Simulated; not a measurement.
# Cl_N (−1) in a 72-atom cell of GaN (P6_3mc)

How does the lattice of GaN (P6_3mc) respond to Cl_N at charge −1, and which states lie at the filling edge? The model is a cell of 72 host atoms with 1 N taken out and 1 Cl put in.

Main program and level: unnamed code; plane-wave PAW DFT, r2SCAN; relaxation and single points of a defect supercell at fixed charge in a uniform background.

**1. Set-up**

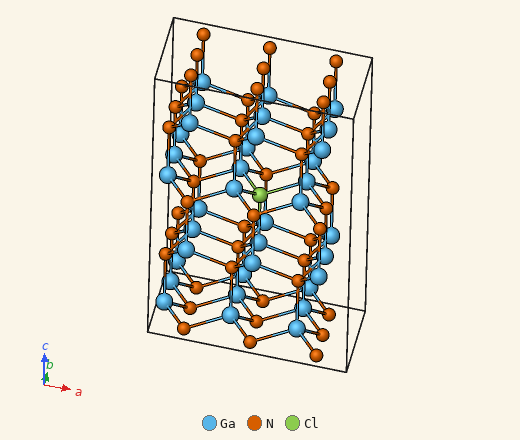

Start, viewed slightly off an axis; gallium blue, nitrogen orange, chlorine green. Some periodic images of atoms are drawn too.

The cell holds 72 atoms: 36 Ga, 35 N and 1 Cl. Cell: a = 9.550 Å, b = 9.550 Å, c = 10.368 Å, α = 90.0°, β = 90.0°, γ = 120.0°. It derives from GaN (space group P6_3mc). Nearest the centre at fractional (0.556, 0.444, 0.438): Cl35 at 0.00 Å, Ga26 at 1.95 Å, Ga58 at 1.95 Å, Ga34 at 1.95 Å, Ga33 at 1.95 Å, N28 at 3.18 Å, N32 at 3.18 Å, N60 at 3.18 Å. The cell carries charge −1.

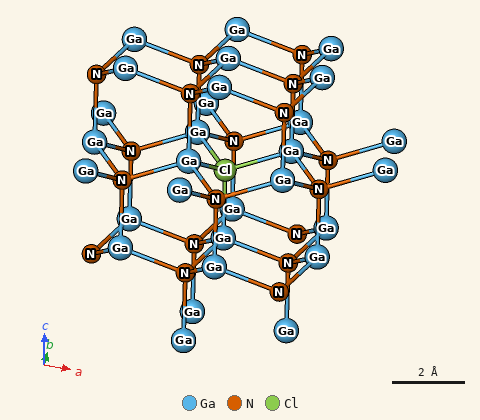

The atoms within 5 Å of the centre.

Coordinates:

```xyz
72
Lattice="9.5498 0.0000 0.0000 -4.7749 8.2704 0.0000 0.0000 0.0000 10.3677" Properties=species:S:1:pos:R:3 pbc="T T T"
Ga    1.5916    0.9189    2.5873
Ga    0.0000    1.8379    5.1792
N     1.5916    0.9189    4.5405
N     0.0000    1.8379    1.9486
Ga    1.5916    0.9189    7.7711
Ga    0.0000    1.8379   10.3630
N     1.5916    0.9189    9.7243
N     0.0000    1.8379    7.1324
Ga    0.0000    3.6757    2.5873
Ga   -1.5916    4.5947    5.1792
N     0.0000    3.6757    4.5405
N    -1.5916    4.5947    1.9486
Ga    0.0000    3.6757    7.7711
Ga   -1.5916    4.5947   10.3630
N     0.0000    3.6757    9.7243
N    -1.5916    4.5947    7.1324
Ga   -1.5916    6.4325    2.5873
Ga   -3.1833    7.3515    5.1792
N    -1.5916    6.4325    4.5405
N    -3.1833    7.3515    1.9486
Ga   -1.5916    6.4325    7.7711
Ga   -3.1833    7.3515   10.3630
N    -1.5916    6.4325    9.7243
N    -3.1833    7.3515    7.1324
Ga    4.7749    0.9189    2.5873
Ga    3.1833    1.8379    5.1792
N     4.7749    0.9189    4.5405
N     3.1833    1.8379    1.9486
Ga    4.7749    0.9189    7.7711
Ga    3.1833    1.8379   10.3630
N     4.7749    0.9189    9.7243
N     3.1833    1.8379    7.1324
Ga    3.1833    3.6757    2.5873
Ga    1.5916    4.5947    5.1792
Cl    3.1833    3.6757    4.5405
N     1.5916    4.5947    1.9486
Ga    3.1833    3.6757    7.7711
Ga    1.5916    4.5947   10.3630
N     3.1833    3.6757    9.7243
N     1.5916    4.5947    7.1324
Ga    1.5916    6.4325    2.5873
Ga    0.0000    7.3515    5.1792
N     1.5916    6.4325    4.5405
N     0.0000    7.3515    1.9486
Ga    1.5916    6.4325    7.7711
Ga    0.0000    7.3515   10.3630
N     1.5916    6.4325    9.7243
N     0.0000    7.3515    7.1324
Ga    7.9582    0.9189    2.5873
Ga    6.3665    1.8379    5.1792
N     7.9582    0.9189    4.5405
N     6.3665    1.8379    1.9486
Ga    7.9582    0.9189    7.7711
Ga    6.3665    1.8379   10.3630
N     7.9582    0.9189    9.7243
N     6.3665    1.8379    7.1324
Ga    6.3665    3.6757    2.5873
Ga    4.7749    4.5947    5.1792
N     6.3665    3.6757    4.5405
N     4.7749    4.5947    1.9486
Ga    6.3665    3.6757    7.7711
Ga    4.7749    4.5947   10.3630
N     6.3665    3.6757    9.7243
N     4.7749    4.5947    7.1324
Ga    4.7749    6.4325    2.5873
Ga    3.1833    7.3515    5.1792
N     4.7749    6.4325    4.5405
N     3.1833    7.3515    1.9486
Ga    4.7749    6.4325    7.7711
Ga    3.1833    7.3515   10.3630
N     4.7749    6.4325    9.7243
N     3.1833    7.3515    7.1324
```

The host's dielectric constants go in as inputs: (5.83, 5.83, 6.02) for the electrons alone, (10.10, 10.10, 11.19) with the ions, computed on the host (DFPT, PBEsol, on the r2SCAN cell), and a cell off the functional's own equilibrium shifts the ionic part.

The cell's shortest repeat is 9.5 Å.

The total moment is held at 1 μB.

**2. Relaxation, r2SCAN**

Each atom starts 0.05 Å or so off its site in a random direction: a symmetric start keeps its symmetry, and would miss off-centre moves and Jahn–Teller distortions. Forces are taken at one point at (¼, ¼, ¼). The cell holds 1 electron more than the neutral one, with a uniform background that keeps it neutral on the whole. The electron count is odd, so at least one spin is unpaired; this run locks the moment at 1 μB.

Input file qm1_M1.relax/input.yaml:

```yaml
crystal:
  lattice:
    - [3.18327254, 0.0, 0.0]
    - [-1.59163627, 2.75679489, 0.0]
    - [0.0, 0.0, 5.18383161]
  atoms:
    - { symbol: Ga, position: [0.66666667, 0.33333333, 0.49910624] }
    - { symbol: Ga, position: [0.33333333, 0.66666667, 0.99910624] }
    - { symbol: "N", position: [0.66666667, 0.33333333, 0.87589376] }
    - { symbol: "N", position: [0.33333333, 0.66666667, 0.37589376] }
  supercell: [3, 3, 2]
  defects: [{ substitution: { at: 34, symbol: Cl } }]
total_charge: -1
basis:
  ecutwfc: 500
  xc_grid: 2
hamiltonian:
  xc: r2scan
  pseudopotentials: { kind: paw, paw: { folder: soft_1 } }
kpoints:
  mp_grid: { grid: [1, 1, 1], shift: [0.25, 0.25, 0.25] }
magnetization:
  spin_polarized: true
  initial_magnetization: 1
  spin_locking: { lock_magnetization: hard }
scf:
  occupations: { method: fixed }
  max_iter: 60
output:
  forces: true
  charged_corrections: { epsilon: [5.83, 5.83, 6.02], static_epsilon: [10.1, 10.1, 11.19] }
relax:
  f_tol: 0.02
  max_steps: 80
  random_displacement: { amplitude: 0.05, seed: 6346 }
checkpoint:
  write: "../qm1_M1.relax.run"
  compress: false
  write_wavefunctions: true
  write_every: 100000
```

Launch:

```sh
$ dft run input.yaml --threads 4 --pin off --max-ram 15073MiB --backend cpu --events-out ev --progress --plain --runs-dir out
```

Numbers of over 12 decimals in the logs are rounded to 6 here.

The program printed:

```text
[... repeated set-up lines and file paths are left out, and long positions are rounded to six places ...]
Warning: This run holds its total moment fixed (magnetization.spin_locking.lock_magnetization: hard) and mixes its density by anderson or broyden (scf.mixing.algorithm, typed or taken by auto). [...]
Engine: dft, x86_64-unknown-linux-gnu
Pseudopotentials: kind: paw
Pseudopotential: Ga, paw, valence charge 13, recommended cutoff 500 eV (meta_gga), soft_1/Ga.paw
Pseudopotential: N, paw, valence charge 5, recommended cutoff 500 eV (meta_gga), soft_1/N.paw
Pseudopotential: Cl, paw, valence charge 7, recommended cutoff 500 eV (meta_gga), soft_1/Cl.paw
Functional definition: r2SCAN
  parameter k0 = 0.174
  parameter k1 = 0.065
  parameter a1 = 4.9479
  exchange = r2scan_x(k0 = k0, k1 = k1, a1 = a1)
  correlation = r2scan_c
Crystal: 72 atoms, lattice volume = 818.845 Å³
Basis set: ecut = 500 eV, 20899 PW (Γ), exchange–correlation on 144×144×160 points (8 copies of the dense FFT grid, shifted against one another)
Bands: 398, of which v1, the nominal top of the filled ones, is band 326 counted from 1 (325 counted from 0)
Symmetry: 1 space group operations
k-points: 1
Non-local potential: Ga, projectors of the file, l = 0: 2, l = 1: 2, l = 2: 3, l = 3: 1
Non-local potential: N, projectors of the file, l = 0: 2, l = 1: 2, l = 2: 1
Non-local potential: Cl, projectors of the file, l = 0: 2, l = 1: 2, l = 2: 1
PAW form: soft (Blöchl's): semilocal exchange-correlation on the pseudo side does not see the compensation charge
PAW frozen core: Ga, regenerated for the run's functional (the file was generated under x = pbe(κ = 0.804, μ = 0.219515), c = pbe(β = 0.066725))
PAW frozen core: N, regenerated for the run's functional (the file was generated under x = pbe(κ = 0.804, μ = 0.219515), c = pbe(β = 0.066725))
PAW frozen core: Cl, regenerated for the run's functional (the file was generated under x = pbe(κ = 0.804, μ = 0.219515), c = pbe(β = 0.066725))
PAW one-centre angular grid: Ga, 590 points (default); XC on 160 Gauss nodes
PAW one-centre angular grid: N, 302 points (default); XC on 160 Gauss nodes
PAW one-centre angular grid: Cl, 302 points (default); XC on 160 Gauss nodes
Initial density: superposition of atomic densities (chi_scale 0.1, normalization cell, long waves kept (reshape's long-wave potential 0.13 eV rms))
Starting moments: Σ|m| = 1 μB on 72 of 72 sites
Initial wavefunctions: pseudopotential atomic-orbital guess
Functional: x = r2scan, c = r2scan; τ floored in thin density (d = 2e-4 eV/Å³)
SCF iter   1: F=—  HF=-151043.323460 eV  |F-HF|=—  |Δ(HF+E_count)|=         —  Δρ=5.73e-2 (↑5.59e-2 ↓5.73e-2)  dr2=1.07e2  dr2_τ=2.69e0  dr2_m=2.42e-2  M=1.000 μB ∫|m|=1.039 μB  β_m=1.20  ethr=3.10e-3  ⟨swp⟩=4.0  Hψ=2125  notcnv=0  defer=140
preconditioner: auto → Resta (q_TF=auto, 2.626 Å⁻¹)  ε∞=4.5  [insulator: Δε(μ)=0.089 eV  Ē_g=17.825 eV  n_scr=236 (ndim 8)  ℏωp=33.1 eV  f_vac=0.000  ε∞_Penn≈4.5]
spin=Collinear: Resta preconditioning applied to the charge; magnetization (m = ρ↑ − ρ↓) channel mixes plain (no charge-response kernel on spin).
SCF iter   2: F=—  HF=-151026.118354 eV  |F-HF|=—  |Δ(HF+E_count)|=    1.72e1  Δρ=3.56e-2 (↑3.56e-2 ↓3.53e-2)  dr2=3.84e1  dr2_τ=1.43e-1  dr2_m=1.71e-3  M=1.000 μB ∫|m|=1.120 μB  β_m=1.20  ethr=3.10e-3  ⟨swp⟩=3.0  Hψ=1524  notcnv=0  defer=136  κ⁻¹=1.0e0(r=1)
SCF iter   3: F=—  HF=-151022.358018 eV  |F-HF|=—  |Δ(HF+E_count)|=    3.76e0  Δρ=1.71e-2 (↑1.71e-2 ↓1.65e-2)  dr2=4.84e0  dr2_τ=4.14e-2  dr2_m=4.34e-2  M=1.000 μB ∫|m|=1.180 μB  β_m=1.20  ethr=3.10e-3  ⟨swp⟩=5.5  Hψ=2229  notcnv=0  defer=140  κ⁻¹=8.3e-2(r=2)
SCF iter   4: F=—  HF=-151022.538306 eV  |F-HF|=—  |Δ(HF+E_count)|=   1.80e-1  Δρ=1.16e-2 (↑1.16e-2 ↓1.14e-2)  dr2=2.46e0  dr2_τ=1.82e-2  dr2_m=2.14e-3  M=1.000 μB ∫|m|=1.209 μB  β_m=1.20  ethr=7.43e-4  ⟨swp⟩=3.5  Hψ=1535  notcnv=0  defer=141  κ⁻¹=8.6e-3(r=3)
SCF iter   5: F=—  HF=-151022.436506 eV  |F-HF|=—  |Δ(HF+E_count)|=   1.02e-1  Δρ=2.48e-3 (↑2.23e-3 ↓2.48e-3)  dr2=1.48e-1  dr2_τ=2.14e-3  dr2_m=1.02e-2  M=1.000 μB ∫|m|=1.313 μB  β_m=1.20  ethr=3.77e-4  ⟨swp⟩=3.5  Hψ=1330  notcnv=0  defer=141  κ⁻¹=1.2e-3(r=4)
SCF iter   6: F=—  HF=-151022.494234 eV  |F-HF|=—  |Δ(HF+E_count)|=   5.77e-2  Δρ=1.71e-3 (↑1.67e-3 ↓1.71e-3)  dr2=4.79e-2  dr2_τ=3.56e-4  dr2_m=5.11e-4  M=1.000 μB ∫|m|=1.204 μB  β_m=1.20  ethr=2.28e-5  ⟨swp⟩=4.5  Hψ=1650  notcnv=0  defer=141  κ⁻¹=4.9e-4(r=5)
SCF iter   7: F=—  HF=-151022.518961 eV  |F-HF|=—  |Δ(HF+E_count)|=   2.47e-2  Δρ=1.14e-3 (↑1.14e-3 ↓1.09e-3)  dr2=1.90e-2  dr2_τ=1.17e-4  dr2_m=1.76e-4  M=1.000 μB ∫|m|=1.177 μB  β_m=1.20  ethr=7.36e-6  ⟨swp⟩=4.0  Hψ=1325  notcnv=0  defer=141  κ⁻¹=1.2e-4(r=6)
SCF iter   8: F=—  HF=-151022.531214 eV  |F-HF|=—  |Δ(HF+E_count)|=   1.23e-2  Δρ=4.58e-4 (↑4.49e-4 ↓4.58e-4)  dr2=3.88e-3  dr2_τ=2.00e-5  dr2_m=6.51e-5  M=1.000 μB ∫|m|=1.182 μB  β_m=1.20  ethr=2.92e-6  ⟨swp⟩=3.0  Hψ=1320  notcnv=0  defer=141  κ⁻¹=3.0e-5(r=7)
SCF iter   9: F=—  HF=-151022.532159 eV  |F-HF|=—  |Δ(HF+E_count)|=   9.45e-4  Δρ=1.58e-4 (↑1.49e-4 ↓1.58e-4)  dr2=6.05e-4  dr2_τ=3.14e-6  dr2_m=1.11e-5  M=1.000 μB ∫|m|=1.191 μB  β_m=1.20  ethr=5.97e-7  ⟨swp⟩=2.5  Hψ=1452  notcnv=0  defer=141  κ⁻¹=1.0e-5(r=8)
SCF iter  10: F=—  HF=-151022.532240 eV  |F-HF|=—  |Δ(HF+E_count)|=   8.15e-5  Δρ=8.80e-5 (↑8.13e-5 ↓8.80e-5)  dr2=1.16e-4  dr2_τ=1.18e-6  dr2_m=3.83e-6  M=1.000 μB ∫|m|=1.191 μB  β_m=1.20  ethr=9.29e-8  ⟨swp⟩=2.5  Hψ=1314  notcnv=0  defer=141  κ⁻¹=3.2e-6(r=8)
SCF iter  11: F=—  HF=-151022.532446 eV  |F-HF|=—  |Δ(HF+E_count)|=   2.06e-4  Δρ=5.88e-5 (↑5.88e-5 ↓4.44e-5)  dr2=4.72e-5  dr2_τ=4.66e-7  dr2_m=3.44e-6  M=1.000 μB ∫|m|=1.189 μB  β_m=1.20  ethr=1.78e-8  ⟨swp⟩=3.0  Hψ=1532  notcnv=0  defer=141  κ⁻¹=7.6e-6(r=8)
SCF iter  12: F=—  HF=-151022.532492 eV  |F-HF|=—  |Δ(HF+E_count)|=   4.56e-5  Δρ=5.76e-5 (↑5.76e-5 ↓3.50e-5)  dr2=5.16e-5  dr2_τ=3.17e-7  dr2_m=2.82e-6  M=1.000 μB ∫|m|=1.188 μB  β_m=1.20  ethr=7.26e-9  ⟨swp⟩=3.0  Hψ=1424  notcnv=0  defer=141  κ⁻¹=8.8e-7(r=8)
SCF iter  13: F=—  HF=-151022.532499 eV  |F-HF|=—  |Δ(HF+E_count)|=   6.96e-6  Δρ=5.47e-5 (↑5.47e-5 ↓3.44e-5)  dr2=4.83e-5  dr2_τ=2.77e-7  dr2_m=2.25e-6  M=1.000 μB ∫|m|=1.188 μB  β_m=1.20  ethr=7.26e-9  ⟨swp⟩=2.0  Hψ=1313  notcnv=0  defer=141  κ⁻¹=2.1e-6(r=8)
SCF iter  14: F=—  HF=-151022.532524 eV  |F-HF|=—  |Δ(HF+E_count)|=   2.46e-5  Δρ=3.49e-5 (↑3.49e-5 ↓2.82e-5)  dr2=2.00e-5  dr2_τ=1.26e-7  dr2_m=4.26e-7  M=1.000 μB ∫|m|=1.186 μB  β_m=1.20  ethr=7.26e-9  ⟨swp⟩=4.0  Hψ=1967  notcnv=0  defer=141  κ⁻¹=4.6e-6(r=8)
[...]
SCF iter   2: F=—  HF=-151031.011152 eV  |F-HF|=—  |Δ(HF+E_count)|=   1.37e-3  Δρ=2.44e-4 (↑2.44e-4 ↓2.38e-4)  dr2=8.80e-4  dr2_τ=2.56e-6  dr2_m=6.74e-7  M=1.000 μB ∫|m|=1.119 μB  β_m=1.20  ethr=2.97e-7  ⟨swp⟩=2.0  Hψ=1525  notcnv=0  defer=141  κ⁻¹=1.0e0(r=1)
SCF iter   3: F=—  HF=-151031.011061 eV  |F-HF|=—  |Δ(HF+E_count)|=   9.09e-5  Δρ=1.32e-4 (↑1.28e-4 ↓1.32e-4)  dr2=2.73e-4  dr2_τ=1.09e-6  dr2_m=2.20e-7  M=1.000 μB ∫|m|=1.119 μB  β_m=1.20  ethr=1.35e-7  ⟨swp⟩=2.0  Hψ=1237  notcnv=0  defer=132  κ⁻¹=8.5e-2(r=2)
SCF iter   4: F=—  HF=-151031.011069 eV  |F-HF|=—  |Δ(HF+E_count)|=   7.92e-6  Δρ=3.16e-5 (↑3.01e-5 ↓3.16e-5)  dr2=2.59e-5  dr2_τ=1.66e-7  dr2_m=1.28e-7  M=1.000 μB ∫|m|=1.119 μB  β_m=1.20  ethr=4.19e-8  ⟨swp⟩=2.0  Hψ=1298  notcnv=0  defer=132  κ⁻¹=3.1e-3(r=3)
SCF iter   5: F=—  HF=-151031.011603 eV  |F-HF|=—  |Δ(HF+E_count)|=   5.35e-4  Δρ=1.95e-5 (↑1.95e-5 ↓1.80e-5)  dr2=8.87e-6  dr2_τ=3.92e-8  dr2_m=4.69e-8  M=1.000 μB ∫|m|=1.119 μB  β_m=1.20  ethr=3.99e-9  ⟨swp⟩=2.0  Hψ=1250  notcnv=0  defer=132  κ⁻¹=9.0e-4(r=4)
SCF iter   6: F=—  HF=-151031.011605 eV  |F-HF|=—  |Δ(HF+E_count)|=   1.98e-6  Δρ=1.02e-5 (↑9.27e-6 ↓1.02e-5)  dr2=2.26e-6  dr2_τ=1.14e-8  dr2_m=3.16e-8  M=1.000 μB ∫|m|=1.119 μB  β_m=1.20  ethr=1.36e-9  ⟨swp⟩=2.0  Hψ=1066  notcnv=0  defer=132  κ⁻¹=4.3e-4(r=5)
SCF iter   7: F=—  HF=-151031.011605 eV  |F-HF|=—  |Δ(HF+E_count)|=   1.34e-9  Δρ=3.21e-6 (↑3.21e-6 ↓3.03e-6)  dr2=2.35e-7  dr2_τ=1.65e-9  dr2_m=6.32e-9  M=1.000 μB ∫|m|=1.119 μB  β_m=1.20  ethr=3.47e-10  ⟨swp⟩=2.0  Hψ=1315  notcnv=0  defer=132  κ⁻¹=1.0e-4(r=6)
SCF iter   8: F=-151031.011606 eV  HF=-151031.011606 eV  |F-HF|=1.17e-7  |Δ(HF+E_count)|=   1.37e-7  Δρ=1.63e-6 (↑1.63e-6 ↓1.62e-6)  dr2=6.26e-8  dr2_τ=3.57e-10  dr2_m=4.54e-10  M=1.000 μB ∫|m|=1.119 μB  ethr=1.54e-11  ⟨swp⟩=3.0  Hψ=2106  notcnv=0
SCF 16 converged in 8 iterations: F = -151031.011606 eV  dr2 = 6.26e-8
relax step  16: F+E_penalty+E_count = -151031.01160574 eV  Δ(F+E_penalty+E_count) = -6.343e-4 eV  max|allowed force component| = 1.388e-2 eV/Å  Δτ_max = 0.0059 Å  (8 SCF iters, accepted)
NSCF: frozen V_eff on 1 k-points
the band table was solved once a step of the walk had ended and its energy, with any forces and stress, was formed, with the checks that follow a solve (3011 applications of the Hamiltonian). They found nothing against the state; [...]
iter 1 solved again at ethr=9.63e-12 eV; its pass at ethr=3.10e-3 eV (dr2=6.27e-8 eV) is discarded
SCF iter   1: F=—  HF=-151031.011606 eV  |F-HF|=—  |Δ(HF+E_count)|=         —  Δρ=1.63e-6 (↑1.63e-6 ↓1.62e-6)  dr2=6.27e-8  dr2_τ=3.57e-10  dr2_m=4.54e-10  M=1.000 μB ∫|m|=1.119 μB  β_m=1.20  ethr=9.63e-12  ⟨swp⟩=1.0  Hψ=2210  notcnv=0
SCF iter   2: F=-151031.011606 eV  HF=-151031.011606 eV  |F-HF|=6.59e-8  |Δ(HF+E_count)|=   6.43e-8  Δρ=1.25e-6 (↑1.23e-6 ↓1.25e-6)  dr2=3.77e-8  dr2_τ=2.10e-10  dr2_m=2.71e-11  M=1.000 μB ∫|m|=1.119 μB  ethr=9.62e-12  ⟨swp⟩=3.0  Hψ=1538  notcnv=0
SCF 17 converged in 2 iterations: F = -151031.011606 eV  dr2 = 3.77e-8
NSCF: frozen V_eff on 1 k-points
the band table was solved once a step of the walk had ended and its energy, with any forces and stress, was formed, with the checks that follow a solve (2249 applications of the Hamiltonian). They found nothing against the state; [...]
SCF converged after 2 iterations
Stability not checked: this state was not tested for a lower state beside it, because the mixer in use, unlike msr1, does not test its closes by its own steps (another_mixer; see scf.mixing.algorithm and scf.lower_state_search)
Magnetization: 1.0000 μB (326.0000 up, 325.0000 down)
Absolute magnetization: 1.0888 μB (∫|ρ↑−ρ↓|, with the PAW one-centre terms)
Spin contamination: 0.0005 ħ² per cell (⟨S²⟩ above its minimum at these occupations)
Per-site moments (μB) at R_I (Å): [(0.00316223, 0.799155), (0.0032535, 0.799859), (0.021233, 0.774641), [... 69 left out ...]
Free energy (F): -151031.011606 eV
Harris-Foulkes:  -151031.011606 eV  (|F-HF|=6.59e-8)
Internal energy: -151031.011606 eV  (E = F + TS)
E sigma→0 (E₀):  -151031.011606 eV
Fermi energy:    13.452647 (↑ 13.452647, ↓ 12.561864) eV
--- Per-component energies (eV) ---
  E_band       = -447.324417
  E_kinetic    = 8726.517420
  E_local      = -51400.403649  (includes V_loc(G=0)·N_el)
  E_nonlocal   = -1915.067802
  E_hartree    = 32607.918518
  E_xc         = -4239.944575
  E_vxc        = -5120.039054  (∫ρ·V_xc dr)
  E_paw        = -77615.949628  (= ΣΔE_a)
  E_vpaw       = -16232.603629  (= ΣTr[D̂ρ^β])
  E_aug_tail   = 0.001031  (compensation charges beyond the density's cutoff)
  E_vtau       = 278.433331  (kinetic-family band-sum trace: ∫τ·v_τ [+ j·A + Jᵃ·Aᵃ] dr)
  E_ewald      = -57169.401395
  E_core_change = -24.681527  (= ΣΔE_core)
  E_smearing   = -0.000000  (= −TS)
  E_closure    = 0.000000  (closes the sum)
  E_deformation_potential = -18.227849  (in the stress; not in F)
  Σ components = -151031.011606   (vs F -151031.011606, Δ=0.00e0)
--- Forces (eV/Å), atoms counted from 1 ---
  atom   1  Ga     0.00043575    -0.00173196     0.00484671
  atom   2  Ga     0.00533299    -0.00209974    -0.00066624
  [... 23 atoms left out ...]
  atom  26  Ga    -0.00633658    -0.00849000     0.00245200
  [... 1 atom left out ...]
  atom  28  N      0.00093195    -0.00012906    -0.00189907
  [... 3 atoms left out ...]
  atom  32  N      0.00151095    -0.00058807     0.00345458
  atom  33  Ga    -0.00101781    -0.00108963     0.01002607
  atom  34  Ga    -0.00028131    -0.00535321    -0.00156052
  atom  35  Cl    -0.00064339     0.01205492    -0.00912198
  atom  36  N     -0.00018925     0.00033828    -0.00245135
  [... 21 atoms left out ...]
  atom  58  Ga    -0.00621647    -0.00065827    -0.00986933
  [... 1 atom left out ...]
  atom  60  N      0.00140904    -0.00023340    -0.00448822
  [... 3 atoms left out ...]
  atom  64  N      0.00503975     0.00142986    -0.00321538
  [... 8 atoms left out ...]
  max |Σ_I F_I| component: 1.32e-3 eV/Å
--- Charged-cell corrections in eV (Makov–Payne, q = -1.000 e, ε = [10.100, 10.100, 11.190]) ---
  F (periodic)     = -151031.011606  (uncorrected; the corrections below are reported, never added to it)
  E_corr1          = +0.209877  (monopole, q²α_M/2ε̄L, of the cell on which ε is isotropic)
  F Makov-Payne    = -151030.801729  (F + E_corr1; no measured alignment; for a localised charge, not one spread in a band: unchecked)
  no potential alignment in this run, which stands beside a crystal: run the host's input off dft write-host-input, and read the two finished runs by dft place-levels (neither reads a slab, a wire or a sheet, whose cell leaves a vacuum)
--- Band table (eV) ---
  k-point 0 ↑: bands = ["-8.1563", "-7.0790", "-6.9133", "-6.8616", [... 390 left out ...] "18.7842", "18.9224", "18.9936", "19.0903"]
  k-point 0 ↓: bands = ["-8.1438", "-7.0554", "-6.8902", "-6.8391", [... 390 left out ...] "18.8203", "18.9582", "19.0247", "19.1225"]
--- Relaxed structure (16 steps of the walk, 15 accepted, 0 SCFs on fresh bases) ---
  F+E_penalty+E_count = -151031.01160574 eV   max|allowed force component| = 1.388e-2 eV/Å
  atoms:
    - { symbol: Ga, position: [0.218299, 0.106417, 0.251568] }
    - { symbol: Ga, position: [0.108197, 0.219604, 0.500779] }
    [... 23 atoms left out ...]
    - { symbol: Ga, position: [0.418799, 0.177232, 0.511832] }
    [... 1 atom left out ...]
    - { symbol: N, position: [0.440835, 0.216859, 0.186476] }
    [... 3 atoms left out ...]
    - { symbol: N, position: [0.442917, 0.220031, 0.692307] }
    - { symbol: Ga, position: [0.555383, 0.443463, 0.212526] }
    - { symbol: Ga, position: [0.420602, 0.573390, 0.511054] }
    - { symbol: Cl, position: [0.565478, 0.448105, 0.440692] }
    - { symbol: N, position: [0.441314, 0.556328, 0.186670] }
    [... 21 atoms left out ...]
    - { symbol: Ga, position: [0.868806, 0.601203, 0.524931] }
    [... 1 atom left out ...]
    - { symbol: N, position: [0.780174, 0.556158, 0.181017] }
    [... 3 atoms left out ...]
    - { symbol: N, position: [0.774404, 0.553692, 0.699558] }
    [... 8 atoms left out ...]
```

Elapsed: 11 min, on 4 threads of Intel Xeon 6975P-C (Granite Rapids), shared host; peak memory 5.1 GiB; 41 min of CPU time.

[end of part 1 of 2]

[Logs are printed without paths, hosts, clocks, repeated set-up lines and the standing remarks that a program may print on its own settings, such as how far it seeks lower states.]

[Hosts, paths, dates, database ids (printed as entryN), source tags and the programs' standing remarks are cut or masked in the printed files.]

[A defect's name tells the site on which it was built; relaxed atoms can leave that site.]

[For some hosts the program warned that the k-mesh of the response run may be too coarse for force constants and the static dielectric constant; such warnings are not shown here.]
